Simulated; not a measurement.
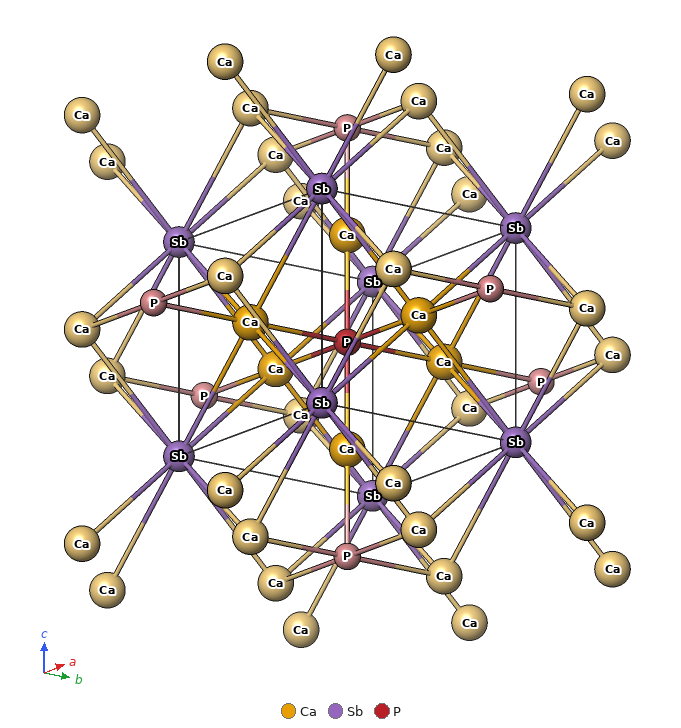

This ball-and-stick model is shown from a general direction. Atoms at the boundary of the conventional unit cell (the box) are drawn once for each face, edge or corner they touch. The bonded neighbours beyond the faces are included, in fainter colours.

Chemical formula Ca3SbP. The structure has P4/mmm (No. 123) symmetry and a primitive tetragonal lattice. Counting shared atoms by their share gives 3 Ca, 1 Sb, 1 P, or 5 atoms. By the bonds in the drawing, the coordination numbers are Ca 2 to 6 (mean 4.7), Sb 8 and P 6.

Provenance: a structure listed in the Materials Project. The cell was then strained or its atoms displaced on purpose. It was run through an electronic-structure code as a DFT input.

At this level of theory the cell isn't at rest (stretched, at -5 GPa), so its distances can differ from those at equilibrium, the more so the softer the solid.

Run time: the PBEsol single point behind this (5 atoms in its input) needed 13 s of wall time on one thread (processor not recorded). The program was a development build.
